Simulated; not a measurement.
# GaN (F-43m): Bi_Ga, q = +1, part 2 of 2

How does the lattice of GaN (F-43m) respond to Bi_Ga at charge +1, and which states lie at the filling edge? The model is a cell of 54 host atoms with 1 Ga taken out and 1 Bi put in.

Plane-wave PAW DFT, r2SCAN; relaxation and single points of a defect supercell at fixed charge in a uniform background.

So far: The starting structure; Relaxing the atoms, r2SCAN.

## 2. Relaxing the atoms, r2SCAN (continued)

Level of this step: plane-wave PAW DFT, r2SCAN; relaxation of all atoms of a defect supercell at fixed charge in a uniform background; PAW set soft_1.

Step by step:

```tsv
step	energy less that of the first step (eV)	largest force component (eV/Å)
1	0.0000	4.5809
2	-3.4704	1.1358
3	-3.9167	0.1731
4	-3.9277	0.0075
5	-3.9277	0.0075
```

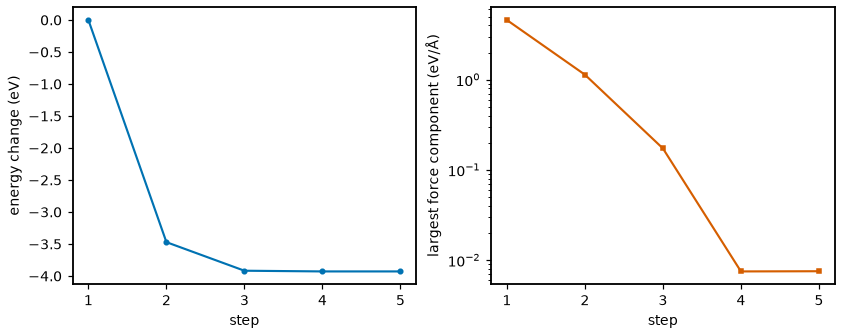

Energy and largest force along the relaxation.

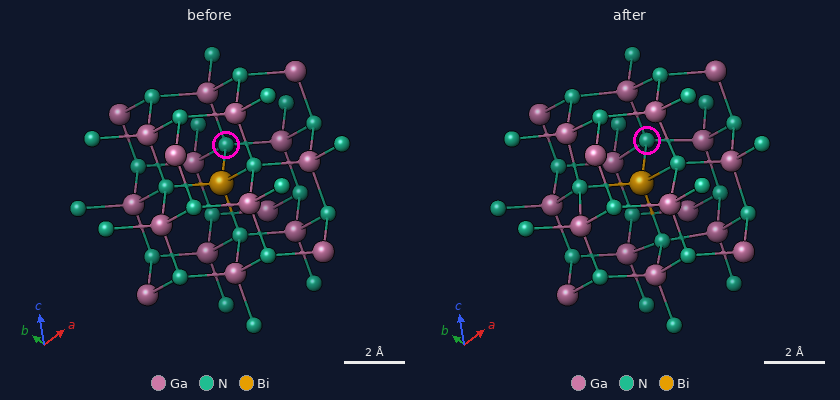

Before and after: the atoms that start within 5 Å of the centre. N36, which moves most, is ringed if it is among them.

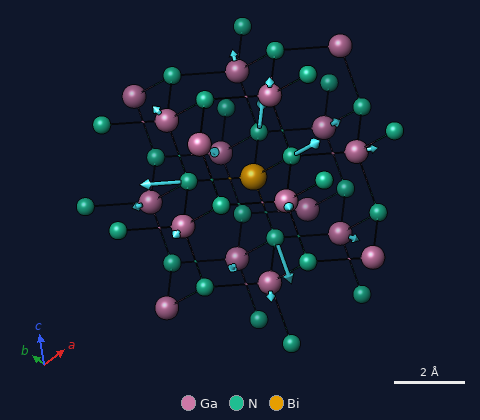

Displacements in the relaxation from the typed sites near the centre, exaggerated, the mean shift taken out; the longest in the cell stands for 0.23 Å.

The atoms that moved most (Å, from the sites as typed, ahead of the random displacement, the mean shift of all atoms taken out):

```tsv
atom	dx	dy	dz	length
N36	0.132	0.132	0.132	0.228
N18	0.128	-0.129	-0.129	0.224
N34	-0.129	-0.129	0.128	0.223
N30	-0.129	0.128	-0.129	0.223
Ga53	-0.013	0.045	0.045	0.065
Ga23	0.045	-0.013	0.045	0.065
Ga31	0.045	0.045	-0.013	0.065
Ga17	-0.014	-0.044	-0.044	0.064
```

The largest force component ends at 0.0075 eV/Å, within the tolerance of 0.02 eV/Å. The energy fell by 3.93 eV, counted from the randomly displaced start.

Neighbours of Bi35 at the end:

```tsv
atom	distance (Å)
N34	2.172
N30	2.172
N18	2.172
N36	2.173
Ga23	3.242
Ga31	3.242
Ga53	3.242
Ga21	3.243
Ga13	3.243
Ga5	3.243
Ga25	3.243
Ga51	3.243
Ga47	3.243
Ga33	3.245
Ga29	3.245
Ga17	3.246
```

## 3. Single point

This run also reports how far each state near the gap is spread, and the spin density at the nuclei.

File qp1_M1.point/input.yaml:

```yaml
crystal:
  checkpoint: "../qp1_M1.relax.run"
  host: checkpoint
total_charge: 1
basis:
  ecutwfc: 500
  xc_grid: 2
hamiltonian:
  xc: r2scan
  pseudopotentials: { kind: paw, paw: { folder: soft_1 } }
kpoints:
  mp_grid: { grid: [2, 2, 2], shift: [0.5, 0.5, 0.5] }
magnetization:
  spin_polarized: true
  initial_magnetization: 1
  spin_locking: { lock_magnetization: hard }
scf:
  occupations: { method: fixed }
  max_iter: 80
output:
  forces: true
  eigenvalues: true
  charged_corrections:
    epsilon: 6.0
    static_epsilon: 10.56
    defect_position: [0.333333, 0.666667, 0.666667]
  eigenstates: { localisation: true }
  populations: true
  efg: {}
checkpoint:
  read: "../qp1_M1.relax.run"
  write: "../qp1_M1.point.run"
  compress: false
  write_wavefunctions: false
  write_every: 100000
```

On the command line:

```bash
$ dft run input.yaml --threads 4 --pin off --max-ram 7536MiB --backend cpu --events-out ev --progress --plain --runs-dir out
```

Numbers of over 12 decimals in the logs are rounded to 6 here.

The program printed:

```text
[...]
crystal.checkpoint: the structure is that of <dir>, a `relax` run, at its step 5: its result, under r2scan at a charge of 1 e; 54 atoms read, 0 with a starting moment; crystal.structure_sha256 for this input is
Bi: output.efg is read without spin–orbit coupling, which moves field gradients at and beside such atoms by some per cent and up to a factor of two; PAW files take it under magnetization.noncollinear and magnetization.spin_orbit
[...]
Crystal: 54 atoms, lattice volume = 614.353 Å³
Basis set: ecut = 500 eV, 15593 PW (Γ), exchange–correlation on 144×144×144 points (8 copies of the dense FFT grid, shifted against one another)
Bands: 298, of which v1, the nominal top of the filled ones, is band 244 counted from 1 (243 counted from 0)
Symmetry: 1 space group operations
[...]
k-points: 4 of 8 (time reversal used)
[...]
Stability of the state it starts from, as read at its close in the collinear treatment: not read, because the mixer in use, unlike msr1, does not test its closes by its own steps (another_mixer); its run was given moments
Starting moments: Σ|m| = 1 μB on 54 of 54 sites; this step starts from the density that it was given
[...]
SCF iter   1: F=—  HF=-121391.383120 eV  |F-HF|=—  |Δ(HF+E_count)|=         —  Δρ=1.05e-6 (↑1.03e-6 ↓1.05e-6)  dr2=1.91e-8  dr2_τ=6.77e-11  dr2_m=1.01e-11  M=1.000 μB ∫|m|=1.231 μB  β_m=1.20  ethr=1.24e-11  ⟨swp⟩=3.0  Hψ=5876  notcnv=0
[...]
SCF iter   2: F=-121391.383120 eV  HF=-121391.383120 eV  |F-HF|=1.78e-9  |Δ(HF+E_count)|=   1.48e-9  Δρ=7.96e-7 (↑7.96e-7 ↓7.91e-7)  dr2=1.21e-8  dr2_τ=4.22e-11  dr2_m=4.20e-13  M=1.000 μB ∫|m|=1.231 μB  ethr=3.93e-12  ⟨swp⟩=2.0  Hψ=4347  notcnv=0
SCF 1 converged in 2 iterations: F = -121391.383120 eV  dr2 = 1.21e-8
[...]
this state was not tested for a lower state beside it, because the mixer in use, unlike msr1, does not test its closes by its own steps (another_mixer; see scf.mixing.algorithm and scf.lower_state_search)
SCF converged after 2 iterations
Magnetization: 1.0000 μB (244.0000 up, 243.0000 down)
Absolute magnetization: 1.2243 μB (∫|ρ↑−ρ↓|, with the PAW one-centre terms)
[...]
Per-site moments (μB) at R_I (Å): [(-3.773233979577101e-6, 0.802305), (-0.000114031, 0.801938), (-2.091392570083599e-6, 0.802327), [... 51 left out ...]
Free energy (F): -121391.383120 eV
[...]
Internal energy: -121391.383120 eV  (E = F + TS)
E sigma→0 (E₀):  -121391.383120 eV
Fermi energy:    11.192192 (↑ 11.192192, ↓ 9.741441) eV
[...]
--- Forces (eV/Å), atoms counted from 1 ---
  atom   1  Ga     0.00194203    -0.00251860    -0.00157919
  atom   2  N      0.00090059     0.00006051     0.00196625
  [... 14 atoms left out ...]
  atom  17  Ga    -0.00329917     0.00075705    -0.00031955
  atom  18  N     -0.00128448    -0.00016519     0.00025648
  [... 2 atoms left out ...]
  atom  21  Ga     0.00296214    -0.00210694     0.00091876
  [... 7 atoms left out ...]
  atom  29  Ga     0.00014749    -0.00428708     0.00192594
  atom  30  N     -0.00162313    -0.00032743    -0.00257388
  [... 2 atoms left out ...]
  atom  33  Ga     0.00032604     0.00071489    -0.00306901
  atom  34  N     -0.00044280    -0.00182927    -0.00162833
  atom  35  Bi    -0.00267007    -0.00434330    -0.00515865
  atom  36  N      0.00754100     0.00598558     0.00607724
  [... 14 atoms left out ...]
  atom  51  Ga    -0.00194877     0.00101329     0.00105714
  [... 3 atoms left out ...]
  max |Σ_I F_I| component: 6.62e-4 eV/Å
--- PAW observables at the nuclei: V_zz in 10²¹ V/m², potentials from the cell's mean, atoms counted from 1 ---
  [... 32 lines on atoms farther from the defect left out ...]
  atom  17  Ga V_zz =    -2.681756   η = 0.9276   by run symmetry: allowed
            electrostatic potential = -4135.786807 V   contact ρ = 191345.160109 e/Å³   contact ρ_s (e/Å³): all electrons -0.130448, valence -0.128058
  atom  18  N  V_zz =    +1.468621   η = 0.0448   by run symmetry: allowed
[...]
atom  21  Ga V_zz =    -2.682481   η = 0.9009   by run symmetry: allowed
[...]
atom  29  Ga V_zz =    -2.682574   η = 0.9286   by run symmetry: allowed
[...]
atom  30  N  V_zz =    +1.469786   η = 0.0462   by run symmetry: allowed
[...]
atom  33  Ga V_zz =    -2.682046   η = 0.9309   by run symmetry: allowed
[...]
atom  34  N  V_zz =    +1.469577   η = 0.0454   by run symmetry: allowed
[...]
atom  35  Bi V_zz =    +0.217573   η = 0.1435   by run symmetry: allowed
[...]
atom  36  N  V_zz =    +1.531300   η = 0.0009   by run symmetry: allowed
[...]
atom  51  Ga V_zz =    -2.682556   η = 0.9048   by run symmetry: allowed
[...]
--- Charged-cell corrections in eV (Makov–Payne, q = +1.000 e, ε = 6.000 of the electrons, 10.560 with the ions) ---
[...]
E_corr1          = +0.407697  (monopole, q²α_M/2εL)
  F Makov-Payne    = n/a  (the rows are of the electrons' constant alone; dft place-levels tells what screens the charge)
[...]
--- Band table (eV; the first three rows and the last of 8) ---
[...]
[... further k-points left out ...]
--- Löwdin populations: 54 sites ---
  site symbol       q [e]    m [muB]
     0     Ga     12.1500     0.0001
     1      N      5.7969    -0.0001
  [... 14 atoms left out ...]
    16     Ga     12.1689    -0.0027
    17      N      5.8004     0.2183
  [... 2 atoms left out ...]
    20     Ga     12.1691    -0.0020
  [... 7 atoms left out ...]
    28     Ga     12.1689    -0.0027
    29      N      5.8005     0.2178
  [... 2 atoms left out ...]
    32     Ga     12.1689    -0.0027
    33      N      5.8005     0.2180
    34     Bi     13.4636     0.0710
    35      N      5.7996     0.2246
  [... 14 atoms left out ...]
    50     Ga     12.1691    -0.0020
  [... 3 atoms left out ...]
  spilling = 0.001760 (of n_electrons = 487.000000)
```

It took 1.7 min on 4 threads of Arm Neoverse V2, shared host; peak memory 4.8 GiB; 6.3 min of CPU time.

States next to the filling edge at the first k-point, on the run's own zero (eigenstates.tsv). The participation number counts the atoms that a state is spread over, of 54; bands count from 0.

```tsv
spin	band	energy (eV)	occupation	participation	largest share on	share
down	237	9.034	1.00	33.3	N28	0.06
down	238	9.035	1.00	30.7	N50	0.05
down	239	9.278	1.00	36.8	N20	0.04
down	240	9.278	1.00	36.8	N50	0.04
down	241	9.741	1.00	35.4	N44	0.04
down	242	9.741	1.00	35.4	N2	0.04
down	243	11.678	0.00	9.4	Bi35	0.16
down	244	12.974	0.00	48.2	Bi35	0.04
down	245	13.992	0.00	23.5	Bi35	0.14
down	246	14.082	0.00	20.0	Bi35	0.17
down	247	14.083	0.00	20.0	Bi35	0.17
up	238	9.017	1.00	30.5	N6	0.05
up	239	9.242	1.00	36.3	N46	0.04
up	240	9.242	1.00	36.3	N20	0.04
up	241	9.709	1.00	33.7	N44	0.05
up	242	9.709	1.00	33.7	N2	0.05
up	243	10.888	1.00	7.9	Bi35	0.17
up	244	12.881	0.00	51.8	Bi35	0.03
up	245	13.824	0.00	17.7	Bi35	0.18
up	246	13.907	0.00	14.3	Bi35	0.21
up	247	13.907	0.00	14.3	Bi35	0.21
up	248	14.522	0.00	51.8	Ga9	0.03
```

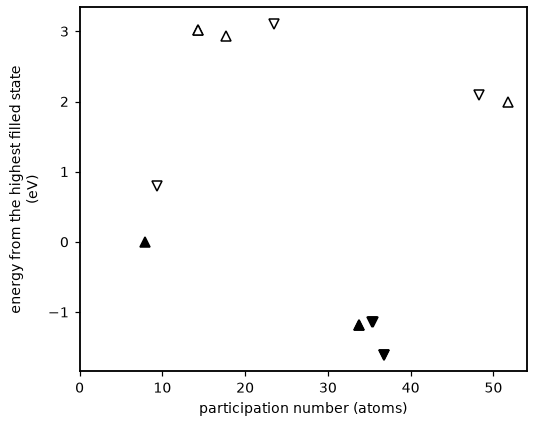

States next to the filling edge at the first k-point: energy against spread. Filled marks are occupied, open marks empty; triangles up and down are the spins.

Under r2SCAN at the first k-point of a 2×2×2 shifted mesh, the highest filled state is spin up, spread over 8 of 54 atoms, and the lowest empty one, 0.79 eV above it, is spin down, spread over 9 of 54 atoms.

Löwdin populations of the atoms near the centre, and their excess over far atoms of the same element, which can also hold differences between inequivalent host sites (the log counts sites from 0):

```tsv
atom	distance from the centre (Å)	electrons	excess
Bi35	0.01	13.464	-
N34	2.17	5.800	0.002
N18	2.17	5.800	0.002
N30	2.17	5.800	0.002
N36	2.18	5.800	0.001
Ga33	3.24	12.169	0.021
Ga21	3.24	12.169	0.021
Ga17	3.24	12.169	0.021
```

The largest moments in the atoms' spheres: N36 0.18, N18 0.18, N34 0.18, N30 0.18, Bi35 0.07, N54 0.01 μB.

Contact couplings A = (2/3) μ0 ge μB gN μN ρs / (2S h), for each element's most abundant magnetic isotope:

```tsv
atom	isotope	distance from the centre (Å)	contact spin density (e/Å³)	A (MHz)
Bi35	209Bi	0.01	170	18465.5
N18	14N	2.17	0.950	45.5
N34	14N	2.17	0.949	45.5
N30	14N	2.17	0.949	45.4
N36	14N	2.18	0.945	45.2
Ga23	69Ga	3.25	-0.131	-20.8
Ga31	69Ga	3.25	-0.131	-20.8
Ga53	69Ga	3.25	-0.131	-20.8
Ga17	69Ga	3.24	-0.130	-20.8
Ga33	69Ga	3.24	-0.130	-20.8
```

From the caveats of place-levels on the r2SCAN run of this state at a 2×2×2 shifted mesh, each cut to its opening words:

- charge +1 (1 μB): flagged: stability check not made

## 4. Results

```yaml
charge: +1
total_moment: 1.00 μB, locked in the input
energy_gained_in_the_first_finished_relaxation_of_this_state_as_set_up: 3.93 eV, from the randomly displaced start
largest_displacement_from_the_ideal_sites: 0.23 Å
neighbours_of_bi35: N 2.17, N 2.17, N 2.17, N 2.17, Ga 3.24, Ga 3.24, Ga 3.24, Ga 3.24, Ga 3.24, Ga 3.24, Ga 3.24, Ga 3.24, Ga 3.24, Ga 3.25 Å
correction_by_place_levels_image_charge_and_alignment_r2scan: 0.61 eV
move_of_bi35_off_its_site: 0.00 Å
highest_filled_state_at_the_first_k_point: spin up, spread over 8 of 54 atoms
lowest_empty_state_at_the_first_k_point: 0.79 eV above it, spin down, spread over 9 of 54 atoms
largest_moment_in_an_atom_s_sphere: 0.18 μB on N36; 3 others come within a tenth of that
largest_contact_hyperfine_coupling: 18466 MHz (209Bi, Bi35)
```

**Reading.** At charge +1 the cell relaxes by 3.93 eV from its start (a figure that depends in part on that start) in its first finished relaxation; after the last one (r2SCAN) atoms stand up to 0.23 Å from the ideal sites; at the first k-point the highest filled state is spread over 8 of 54 atoms and the lowest empty one lies 0.79 eV above it. place-levels (r2SCAN) holds charge +1 at 1 μB, and puts (+1/0) at 1.74 eV above the valence top, with a gap of 2.17 eV. The energy fell by 3.928 eV from the randomly displaced start; against the sites as typed, N36 ends farthest off, by 0.23 Å, once the mean shift is taken out. Against a neutral run at the same places, place-levels reads the difference in charge as narrow (0.96 Å where it is widest against the cell, wide from 1.35 Å); the carrier so read can be that of either run. Limits: r2SCAN makes the gap too small and tends to spread out bound carriers; spin–orbit coupling, which can matter with heavy atoms, is left out.

[Logs are printed without paths, hosts, clocks, repeated set-up lines and the standing remarks that a program may print on its own settings, such as how far it seeks lower states.]

[Hosts, paths, dates, database ids (printed as entryN), source tags and the programs' standing remarks are cut or masked in the printed files.]

[A defect's name tells the site on which it was built; relaxed atoms can leave that site.]

[For some hosts the program warned that the k-mesh of the response run may be too coarse for force constants and the static dielectric constant; such warnings are not shown here.]
